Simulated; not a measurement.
CaF₂

```
Ca F
1.0
     3.47266    0.00000    0.00000
     0.00000    4.12569    0.00000
     0.00000    0.00000    5.89498
Ca F
2 4
Direct
  0.00000 0.14445 0.70230
  0.00000 0.85555 0.20230
  0.50000 0.08983 0.97976
  0.00000 0.63293 0.85095
  0.00000 0.36707 0.35095
  0.50000 0.91017 0.47976
```

Space group Pmc2₁; a structure from a database of computed crystals, not necessarily the ambient phase.

The calculation used an electronic-structure code, DFT r2SCAN, scalar-relativistic, plane waves, PAW.

The density is the valence pseudo-density of a PAW calculation; it isn't the true density close to the nuclei.

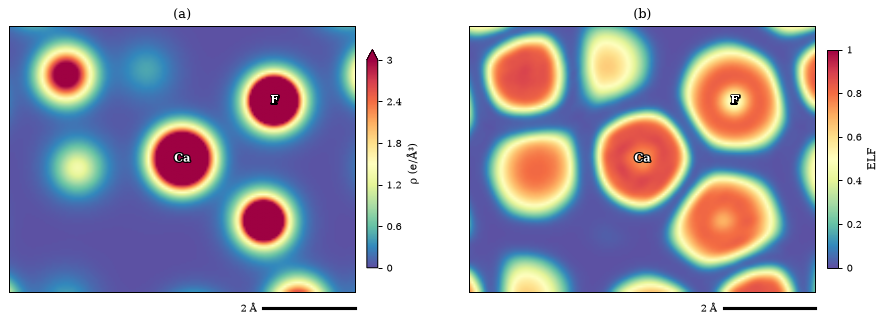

Figure 1. (a) valence charge density (pseudo); (b) electron localisation function on the (111) plane of the conventional cell.

Q: Describe what can be read from this map.

A: The section cuts through Ca and F sites. Atoms just off the plane (Ca, 0.5 Å away and F, 0.3 Å away) can leave unmarked features too. Ca–F (2.38 Å): ρ is about 0.21 e/Å³ halfway; the ELF is about 0.05 at the midpoint: a closed-shell, largely ionic contact. Between the atoms the lowest density in this plane is 0.01 e/Å³. The features right at Ca lie inside the PAW spheres, where the map follows smoothed inner orbitals and isn't to be read closely.

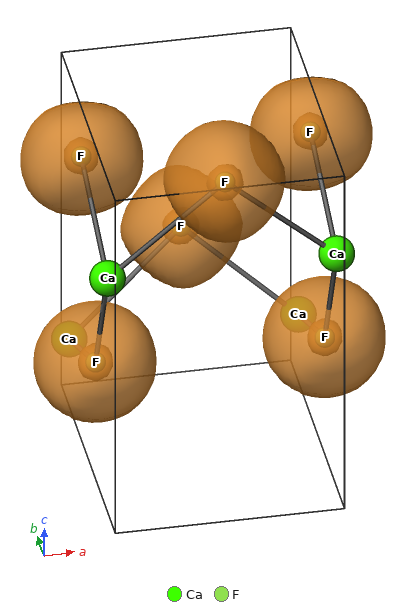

Figure 2. Isosurface of the ELF at 0.65 (orange), seen at an oblique angle. Only the valence region is drawn (cores and ρ < 0.01 e/Å³ removed). Sticks mark near contacts.

Q: What do the ELF domains correspond to?

A: At this value the surface marks out four regions wrapped around F (the valence shell of each), counted in one cell of 6 atoms. Any copies at cell faces, edges or corners count once.


Ca–F (2.20 Å): the ELF peaks at about 0.80 in the valence shell of F, 0.6 Å from its nucleus, and drops to about 0.05 between the two atoms: a closed-shell, largely ionic contact. Ca–F (2.27 Å): the ELF peaks at about 0.80 in the valence shell of F, 0.6 Å from its nucleus, and drops to about 0.05 between the two atoms (a closed-shell, largely ionic contact).

Q: Metal or insulator at this level of theory?

A: It is gapped, with a Kohn–Sham gap of 7.1 eV on the k-point mesh, an upper bound to the gap of this method.

The r2SCAN single point behind this (6 atoms in its input) took 27 s of wall time on one thread of Intel Xeon Platinum 8488C (Sapphire Rapids), with a peak memory of 0.54 GiB. Launch command: `dft run input.yaml --threads 1 --pin off --max-ram 2560MiB --backend cpu --events-out ev --progress --plain --runs-dir out`. The host was shared, so the time is rough. The program was a development build.
